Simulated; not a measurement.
# Infrared spectrum of CdS from first principles

Greenockite (CdS), hexagonal, space group P6₃mc (No. 186), with a = 4.143 Å and c = 6.749 Å. Zone-centre modes computed with PBE+D3(BJ) by linear response (a plane-wave cutoff of 420 eV and 9 × 9 × 4 k-points), at the computed lattice constants. Each line is drawn with a width of 10 cm⁻¹, chosen for the plot; the lines are those of transverse modes, and the longitudinal ones of polar modes lie higher.

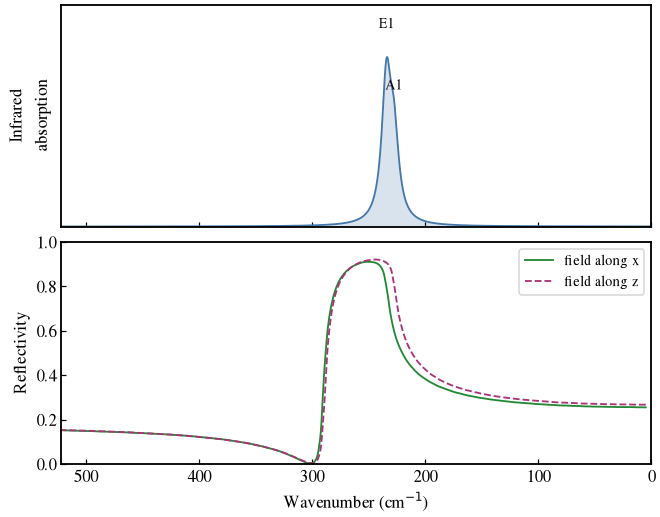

Of the 12 modes at the zone centre three are acoustic. The other 9 lie at six frequencies. In the infrared spectrum the E1 mode at 234.2 cm⁻¹ is the strongest. With the field along x more than 80 % of the light is reflected from about 235 to 280 cm⁻¹: the reststrahlen band. The reflectivity treats each mode as an oscillator whose damping is assumed to be 2 % of its frequency.

| frequency (cm⁻¹) | modes | infrared (strongest = 100) |
| --- | --- | --- |
| 38.9 | 2 | 0 |
| 133.4 | 1 | 0 |
| 227.5 | 1 | 54 |
| 234.2 | 2 | 100 |
| 247.8 | 2 | 0 |
| 294.7 | 1 | 0 |

Measured cost: 94 s on 8 threads of Intel Xeon at 2.50GHz (Skylake/Cascade Lake), shared host (DFPT phonons, PBE+D3(BJ), CdS, 4 atoms, k-mesh 9×9×4, cutoff 420 eV).
